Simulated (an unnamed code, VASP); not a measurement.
**CsCl: VASP beside the unnamed code**

One calculation is typed for both programs; each brings its own data sets and cutoff. How far apart do they land? The cell comes out of the VASP series on this material, whose earlier steps may have relaxed, scaled or displaced it; both programs get it as it stands.

Calculated with the unnamed code; plane waves, with VASP 6.6.1 beside it; relaxation of cell and atoms at PBEsol with D3(BJ).

### 1. The structure

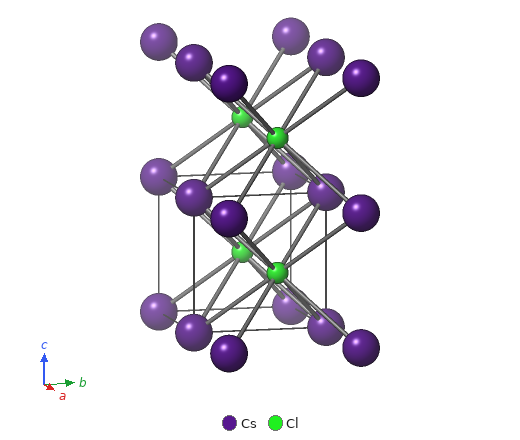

Start, viewed slightly off an axis; caesium purple, chlorine green. 2×1×2 cells are drawn. Some periodic images of atoms are drawn too.

Structure file:

```cif
data_structure
_symmetry_space_group_name_H-M 'Pm-3m'
_symmetry_Int_Tables_number 221
_cell_length_a 3.9914
_cell_length_b 3.9914
_cell_length_c 3.9914
_cell_angle_alpha 90.000
_cell_angle_beta 90.000
_cell_angle_gamma 90.000
_cell_volume 63.59
loop_
_atom_site_label
_atom_site_type_symbol
_atom_site_symmetry_multiplicity
_atom_site_Wyckoff_symbol
_atom_site_fract_x
_atom_site_fract_y
_atom_site_fract_z
_atom_site_occupancy
Cs1 Cs 1 a 0.00000 0.00000 0.00000 1
Cl1 Cl 1 b 0.50000 0.50000 0.50000 1
```

### 2. VASP: relaxation of cell and atoms, PBEsol with D3(BJ)

The relaxed volume is the usual yardstick between codes: its relative difference is about their pressure difference at one cell divided by the bulk modulus.

Lines of VASP's logs that name or quote its potential files are left out.

INCAR reads:

```
SYSTEM = CsCl
PREC = Accurate
ENCUT = 450
EDIFF = 1E-06
NELM = 100
ISMEAR = 0
SIGMA = 0.03
LREAL = .FALSE.
ALGO = Normal
GGA = PS
IVDW = 12
NBANDS = 14
LORBIT = 11
LWAVE = .FALSE.
LCHARG = .FALSE.
KPAR = 4
IBRION = 2
NSW = 50
ISIF = 3
EDIFFG = -0.006
```

POSCAR reads:

```
CsCl
1.0
    3.9914027101      0.0000000000      0.0000000000
    0.0000000000      3.9914027101      0.0000000000
    0.0000000000      0.0000000000      3.9914027101
Cs Cl
1 1
Direct
    0.0000000000      0.0000000000      0.0000000000
    0.5000000000      0.5000000000      0.5000000000
```

KPOINTS reads:

```
Automatic mesh
0
Gamma
6 6 6
0 0 0
```

PAW data sets: Cs_sv and Cl (PBE family, release 64).

Launch:

```
> mpirun -np 4 vasp_std
```

Numbers of over 12 decimals in the logs are rounded to 6 here.

The log of the run:

```text
[banner, memory and clock lines left out]
running    4 mpi-ranks, on    1 nodes
 distrk:  each k-point on    1 cores,    4 groups
 distr:  one band on    1 cores,    1 groups

 POSCAR found type information on POSCAR CsCl
 POSCAR found :  2 types and       2 ions
|                                                                             |
|               ----> ADVICE to this user running VASP <----                  |
|                                                                             |
|     You enforced a specific xc type in the INCAR file but a different       |
|     [... a line on the potential file left out ...]
|     I HOPE YOU KNOW WHAT YOU ARE DOING!                                     |
|                                                                             |

 LDA part: xc-table for (Slater+PW92), standard interpolation
 POSCAR, INCAR and KPOINTS ok, starting setup
 FFT: planning ... GRIDC
 FFT: planning ... GRID_SOFT
 FFT: planning ... GRID
 WAVECAR not read
 entering main loop
       N       E                     dE             d eps       ncg     rms          rms(c)
DAV:   1     0.856577640053E+02    0.85658E+02   -0.65276E+03   560   0.899E+02
DAV:   2    -0.104481153062E+01   -0.86703E+02   -0.80807E+02   812   0.164E+02
DAV:   3    -0.711512293562E+01   -0.60703E+01   -0.60532E+01   770   0.474E+01
DAV:   4    -0.716553279969E+01   -0.50410E-01   -0.50403E-01   614   0.542E+00
DAV:   5    -0.716613002491E+01   -0.59723E-03   -0.59722E-03   746   0.589E-01    0.222E+00
DAV:   6    -0.686823701174E+01    0.29789E+00   -0.33452E-01   668   0.375E+00    0.149E+00
DAV:   7    -0.683078826091E+01    0.37449E-01   -0.12319E-01   686   0.207E+00    0.920E-01
DAV:   8    -0.682953894405E+01    0.12493E-02   -0.13789E-02   644   0.756E-01    0.131E-01
DAV:   9    -0.682928153655E+01    0.25741E-03   -0.14331E-03   686   0.243E-01    0.839E-02
DAV:  10    -0.682936858132E+01   -0.87045E-04   -0.19087E-04   608   0.996E-02    0.162E-02
DAV:  11    -0.682937670949E+01   -0.81282E-05   -0.23048E-05   680   0.336E-02    0.971E-03
DAV:  12    -0.682937561092E+01    0.10986E-05   -0.44397E-06   698   0.140E-02    0.141E-03
DAV:  13    -0.682937566746E+01   -0.56545E-07   -0.25000E-07   304   0.326E-03
   1 F= -.73141782E+01 E0= -.73141782E+01  d E =-.731418E+01
 curvature:   0.00 expect dE= 0.000E+00 dE for cont linesearch  0.000E+00
 trial: gam= 0.00000 g(F)=  0.000E+00 g(S)=  0.888E-06 ort = 0.000E+00 (trialstep = 0.100E+01)
 search vector abs. value=  0.888E-06
 reached required accuracy - stopping structural energy minimisation
```

Hardware: 4 MPI ranks of AMD EPYC 7R43 (Zen 3), shared host.

OUTCAR, selected parts (step 2):

```text
ion  position               nearest neighbor table
   1  0.000  0.000  0.000-
   2  0.500  0.500  0.500-

  LATTYP: Found a simple cubic cell.
 ALAT       =     3.9914027101

 Subroutine GETGRP returns: Found 48 space group operations
 (whereof 48 operations were pure point group operations)

The static configuration has the point symmetry O_h .

 Found     20 irreducible k-points:

   k-points           NKPTS =     20   k-points in BZ     NKDIM =     20   number of bands    NBANDS=     14

   dimension x,y,z NGX =    28 NGY =   28 NGZ =   28
   dimension x,y,z NGXF=    56 NGYF=   56 NGZF=   56

   ENCUT  =  450.0 eV  33.07 Ry    5.75 a.u.   6.90  6.90  6.90*2*pi/ulx,y,z

   NELECT =      16.0000    total number of electrons

 k-points in reciprocal lattice and weights: Automatic mesh
   0.00000000  0.00000000  0.00000000       0.005
   0.16666667  0.00000000  0.00000000       0.028
   0.33333333  0.00000000  0.00000000       0.028
   0.50000000  0.00000000  0.00000000       0.014
   0.16666667  0.16666667  0.00000000       0.056
   0.33333333  0.16666667  0.00000000       0.111
   0.50000000  0.16666667  0.00000000       0.056
   0.33333333  0.33333333  0.00000000       0.056
   0.50000000  0.33333333  0.00000000       0.056
[...]
0.50000000  0.50000000  0.33333333       0.028
   0.50000000  0.50000000  0.50000000       0.005

 average (electrostatic) potential at core
       1 -48.3710       2 -92.6994

 E-fermi :   0.3477

 k-point     1 :       0.0000    0.0000    0.0000
  band No.  band energies     occupation
    ...
      4      -5.5327      2.00000
      5      -5.5327      2.00000
      6       0.1451      2.00000
      7       0.1451      2.00000
      8       0.1451      2.00000
      9       5.2685      0.00000
     10       5.2685      0.00000
     11       5.6491      0.00000
     12      10.4705      0.00000
     13      10.4705      0.00000
    ...

 k-point     2 :       0.1667    0.0000    0.0000
  band No.  band energies     occupation
    ...
      4      -5.4821      2.00000
      5      -5.4821      2.00000
      6      -0.2876      2.00000
      7       0.0600      2.00000
      8       0.0600      2.00000
      9       5.4761      0.00000
     10       6.0001      0.00000
     11       6.3937      0.00000
     12      10.2395      0.00000
     13      10.2395      0.00000
    ...

 k-point     3 :       0.3333    0.0000    0.0000
  band No.  band energies     occupation
    ...
      4      -5.3760      2.00000
      5      -5.3760      2.00000
      6      -0.9911      2.00000
      7      -0.1189      2.00000
      8      -0.1189      2.00000
      9       6.0275      0.00000
     10       7.3915      0.00000
     11       8.2196      0.00000
     12      10.0101      0.00000
     13      10.0101      0.00000
    ...

 Edisp (eV)   -0.48480

  Total       0.00350     0.00350     0.00350    -0.00000    -0.00000     0.00000
  in kB       0.08824     0.08824     0.08824    -0.00000    -0.00000     0.00000
  external pressure =        0.09 kB  Pullay stress =        0.00 kB

  energy-cutoff  :      450.00
  volume of cell :       63.59
      direct lattice vectors                 reciprocal lattice vectors
     3.991402710  0.000000000  0.000000000     0.250538488  0.000000000  0.000000000
     0.000000000  3.991402710  0.000000000     0.000000000  0.250538488  0.000000000
     0.000000000  0.000000000  3.991402710     0.000000000  0.000000000  0.250538488

 POSITION                                       TOTAL-FORCE (eV/Angst)
 -----------------------------------------------------------------------------------
      0.00000      0.00000      0.00000         0.000000      0.000000      0.000000
      1.99570      1.99570      1.99570         0.000000      0.000000      0.000000
 -----------------------------------------------------------------------------------
    total drift:                                0.000000      0.000000      0.000000

  FREE ENERGIE OF THE ION-ELECTRON SYSTEM (eV)
  ---------------------------------------------------
  free  energy   TOTEN  =        -7.3141781584 eV

  energy  without entropy=       -7.3141781584  energy(sigma->0) =       -7.31417816

 reached required accuracy - stopping structural energy minimisation

 total charge
# of ion       s       p       d       tot
------------------------------------------
    1        1.850   4.692   0.041   6.583
    2        1.582   3.530   0.000   5.112
--------------------------------------------------
tot          3.432   8.222   0.041  11.695

[... 3 further parts left out ...]
```

### 3. The unnamed code: relaxation of cell and atoms, PBEsol with D3(BJ)

The unnamed code runs on its default PAW (the set named soft_2) files.

The same cell, functional, mesh and smearing now go to the unnamed code, which takes its cutoff from its data sets.

input.yaml reads:

```yaml
crystal:
  lattice:
    - [3.9914027101, 0.0, 0.0]
    - [0.0, 3.9914027101, 0.0]
    - [0.0, 0.0, 3.9914027101]
  atoms:
    - { symbol: Cs, position: [0.0, 0.0, 0.0] }
    - { symbol: Cl, position: [0.5, 0.5, 0.5] }
hamiltonian:
  xc: pbesol
  pseudopotentials: { kind: paw }
  dispersion: d3bj
kpoints:
  mp_grid: { grid: [6, 6, 6] }
scf:
  occupations: { method: gaussian, width: 0.03 }
relax:
  f_tol: 0.01
  max_steps: 60
  cell: { stress_tol: 0.05 }
output:
  forces: true
  stress: true
  write_density: true
  write_potential: true
  elf: true
  volumetric_format: npy
```

Launch:

```
> dft run input.yaml --threads 4 --pin off --max-ram 9216MiB --backend cpu --events-out ev --progress --plain --runs-dir out
```

The log of the run:

```text
Engine: dft, aarch64-unknown-linux-gnu
Pseudopotentials: kind: paw
Pseudopotential: Cs, paw, valence charge 9, recommended cutoff 420 eV (normal), Cs.paw
Pseudopotential: Cl, paw, valence charge 7, recommended cutoff 420 eV (normal), Cl.paw
Functional definition: PBEsol
  exchange = pbesol_x
  correlation = pbesol_c
Crystal: 2 atoms, lattice volume = 63.588 Å³
Basis set: ecut = 420 eV, 1237 PW (Γ), exchange–correlation on 54×54×54 points (8 copies of the dense FFT grid, shifted against one another)
Bands: 12, of which v1, the nominal top of the filled ones, is band 8 counted from 1 (7 counted from 0)
Symmetry: 48 space group operations
Space group: Pm-3m (ITA 221), of the structure as read, at distance tolerance 4.0e-5 Å
k-points: 20 of 216
Non-local potential: Cs, projectors of the file, l = 0: 3, l = 1: 2, l = 2: 2, l = 3: 2
Non-local potential: Cl, projectors of the file, l = 0: 2, l = 1: 2, l = 2: 2
PAW form: soft (Blöchl's): semilocal exchange-correlation on the pseudo side does not see the compensation charge
PAW frozen core: Cs, regenerated for the run's functional, and the local potential with it (the file was generated under x = pbe(κ = 0.804, μ = 0.219515), c = pbe(β = 0.066725))
PAW frozen core: Cl, regenerated for the run's functional, and the local potential with it (the file was generated under x = pbe(κ = 0.804, μ = 0.219515), c = pbe(β = 0.066725))
PAW one-centre angular grid: Cs, 194 points (default); XC on 64 Gauss nodes
PAW one-centre angular grid: Cl, 110 points (default); XC on 64 Gauss nodes
Initial density: superposition of atomic densities (neutral atoms: chi_scale 0, normalization atom), corrected by the library's trained network
Initial wavefunctions: pseudopotential atomic-orbital guess
Functional: x = pbesol(κ = 0.804, μ = 0.123457), c = pbesol(β = 0.046)
SCF iter   1: F=—  HF=-6650.996876 eV  |F-HF|=—  |Δ(HF+E_count)|=         —  Δρ=3.55e-3  dr2=1.28e-2  ethr=1.77e-3  ⟨swp⟩=7.3  Hψ=1634  notcnv=0
preconditioner: auto → none  [insulator: Δε(μ)=5.027 eV  Ē_g=12.215 eV  σ=0.030 eV  W_gap=1.00  n_scr=6 (ndim 8)  ℏωp=17.4 eV  f_vac=0.000  D(μ)=0.00/eV (n_scr^D=0)  ε∞_Penn≈3.0]
SCF iter   2: F=—  HF=-6650.993423 eV  |F-HF|=—  |Δ(HF+E_count)|=   3.45e-3  Δρ=1.16e-3  dr2=6.35e-4  ethr=7.99e-5  ⟨swp⟩=2.2  Hψ=608  notcnv=0
SCF iter   3: F=—  HF=-6650.993399 eV  |F-HF|=—  |Δ(HF+E_count)|=   2.38e-5  Δρ=5.30e-4  dr2=1.32e-4  ethr=3.97e-6  ⟨swp⟩=2.3  Hψ=396  notcnv=0
SCF iter   4: F=—  HF=-6650.993444 eV  |F-HF|=—  |Δ(HF+E_count)|=   4.48e-5  Δρ=1.78e-4  dr2=1.53e-5  ethr=8.26e-7  ⟨swp⟩=1.4  Hψ=295  notcnv=0
SCF iter   5: F=—  HF=-6650.993450 eV  |F-HF|=—  |Δ(HF+E_count)|=   6.20e-6  Δρ=2.95e-5  dr2=3.35e-7  ethr=9.56e-8  ⟨swp⟩=2.0  Hψ=361  notcnv=0
SCF iter   6: F=-6650.993450 eV  HF=-6650.993450 eV  |F-HF|=1.69e-9  |Δ(HF+E_count)|=   1.67e-7  Δρ=3.64e-6  dr2=5.93e-9  ethr=6.25e-10  ⟨swp⟩=7.5  Hψ=1279  notcnv=0
SCF 1 converged in 6 iterations: F = -6650.993450 eV  dr2 = 5.93e-9
  greatest PAW one-centre occupation: 0.926 electrons in one spin orbital (limit 2), on the Cs atom at site 0 (counted from 0), in its partial waves of l = 0
relax step   1: F+E_penalty+E_count = -6650.99345002 eV  Δ(F+E_penalty+E_count) = +0.000e0 eV  max|allowed force component| = 3.353e-30 eV/Å  Δτ_max = 0.0000 Å  P = -0.057 GPa  Ω = 63.588 Å³  (6 SCF iters, dr2 threshold 1.00e-7 eV, accepted)
[...]
relax step   2: F+E_penalty+E_count = -6650.99347368 eV  Δ(F+E_penalty+E_count) = -2.366e-5 eV  max|allowed force component| = 2.038e-30 eV/Å  Δτ_max = 0.0000 Å  P = -0.026 GPa  Ω = 63.499 Å³  energy of the carried Pulay correction = +4.511e-7 eV  (4 SCF iters, dr2 threshold 8.13e-9 eV, accepted)
[...]
relax step   3: F+E_penalty+E_count = -6650.99347268 eV  Δ(F+E_penalty+E_count) = +9.958e-7 eV  max|allowed force component| = 1.972e-30 eV/Å  Δτ_max = 0.0000 Å  P = -0.026 GPa  Ω = 63.499 Å³  stress off target by 2.60e-2 GPa  SCF on the basis re-selected at this cell (its energy is not comparable with the rows above)  (5 SCF iters)
basis re-selected at this cell: Δ(F+E_penalty+E_count) = +9.958e-7 eV, ΔP = +0.000 GPa vs the last step (what re-selecting the basis moved, of the pressure what is left beyond the Pulay correction that the steps carried, after the strain that the cell walked since its last selection, with what the two solves' SCF thresholds leave and, on support functions, any second-order correction that the steps lacked; it is no m [...]
SCF converged after 5 iterations
Free energy (F): -6650.993473 eV
Harris-Foulkes:  -6650.993473 eV  (|F-HF|=9.09e-13)
Internal energy: -6650.993473 eV  (E = F + TS)
E sigma→0 (E₀):  -6650.993473 eV
Fermi energy:    6.390845 eV
--- Per-component energies (eV) ---
  E_band       = -41.083161
  E_kinetic    = 305.140392
  E_local      = -387.187777  (includes V_loc(G=0)·N_el)
  E_nonlocal   = 60.158165
  E_hartree    = 124.741275
  E_xc         = -280.232810
  E_vxc        = -249.623647  (∫ρ·V_xc dr)
  E_paw        = -5625.344095  (= ΣΔE_a)
  E_vpaw       = -19.052899  (= ΣTr[D̂ρ^β])
  E_aug_tail   = 0.000092  (compensation charges beyond the density's cutoff)
  E_ewald      = -848.005593
  E_disp       = -0.485714  (pairwise vdW)
  E_core_change = 0.222592  (= ΣΔE_core)
  E_smearing   = -0.000000  (= −TS)
  E_closure    = -0.000000  (closes the sum)
  Σ components = -6650.993473   (vs F -6650.993473, Δ=0.00e0)
--- Forces (eV/Å), atoms counted from 1 ---
  atom   1  Cs     0.00000000    -0.00000000     0.00000000
  atom   2  Cl     0.00000000    -0.00000000    -0.00000000
  max |Σ_I F_I| component: 4.73e-30 eV/Å
--- Stress (GPa, compression-positive) ---
       -0.026013      -0.000000      -0.000000
       -0.000000      -0.026013       0.000000
       -0.000000       0.000000      -0.026013
  P = ⅓ Tr σ = -0.0260 GPa (-0.260 kbar)
--- Band table (eV; the first three rows and the last of 20) ---
  k-point 0: bands = [... 4 lower, -1.8324, 3.8225, 3.8225, 3.8225, 8.9591, 8.9591, 9.3485, 14.1416]
  k-point 1: bands = [... 4 lower, -1.7814, 3.3915, 3.7387, 3.7387, 9.1633, 9.6795, 10.0922, 13.8809]
  k-point 2: bands = [... 4 lower, -1.6743, 2.6904, 3.5623, 3.5623, 9.7124, 11.0740, 11.9025, 13.4242]
  k-point 19: bands = [... 4 lower, -2.5073, 2.4129, 2.4129, 2.4129, 12.6856, 12.6856, 12.6856, 14.6629]
--- Relaxed structure (2 steps of the walk, 2 accepted, 1 SCFs on fresh bases) ---
  F+E_penalty+E_count = -6650.99347268 eV   max|allowed force component| = 1.972e-30 eV/Å   (the final SCF, on the basis selected at the relaxed cell)
  cell:  # Å, volume = 63.4987 Å³
    - [3.989530, 0, 0]
    - [0, 3.989530, 0.0]
    - [0, 0.0, 3.989530]
  atoms:
    - { symbol: Cs, position: [0, 0, 0] }
    - { symbol: Cl, position: [0.500000, 0.500000, 0.500000] }
```

Wall time 2.2 s (4 threads of Arm Neoverse N1, shared host); peak memory 0.32 GiB.

### 4. Side by side

Known differences besides the PAW data sets themselves: both relaxations stop at a tolerance, which leaves soft axes loose, and VASP keeps its plane-wave basis; the cutoff is 420 eV in the unnamed code and 450 eV in VASP; the unnamed code makes its cores anew for this functional, VASP keeps those of its PBE data sets; VASP leaves aspherical gradient terms in its spheres out (LASPH is not set), the unnamed code keeps them; the unnamed code adds a Pulay correction to the stress that steers its cell, VASP none. Total energies have different zeros and are not compared.

The two programs side by side:

```
                                         quantity  unnamed  VASP  difference
                                      volume (Å³)   63.50  63.59     -0.14 %
edge a after relaxation, in the typed setting (Å)   3.990  3.991     -0.05 %
```

The walks stopped with -0.03 GPa left in the unnamed code and 0.01 GPa in VASP; each walk ends within a tolerance, so the volume difference is uncertain by about these residues over the bulk modulus, most in soft cells.

### 5. Outcome

```
difference in volume (relaxation of cell and atoms, PBEsol with D3(BJ)) : -0.14 %
```

In words: The difference in volume is -0.14 % (relaxation of cell and atoms, PBEsol with D3(BJ)), within the 1.2 % picked in this series as the mark of a large difference, as far as the stopping tolerances let one tell. 1 further run on this material is not shown. How closely two codes agree says nothing of how well the functional describes the real material.

[Lines on the potential files, build, host, timing and source positions are cut from VASP's logs without a mark.]

[Logs are printed without paths, hosts, clocks, repeated set-up lines and the standing remarks that a program may print on its own settings, such as how far it seeks lower states.]

[Hosts, paths, dates, database ids (printed as entryN), source tags and the programs' standing remarks are cut or masked in the printed files.]
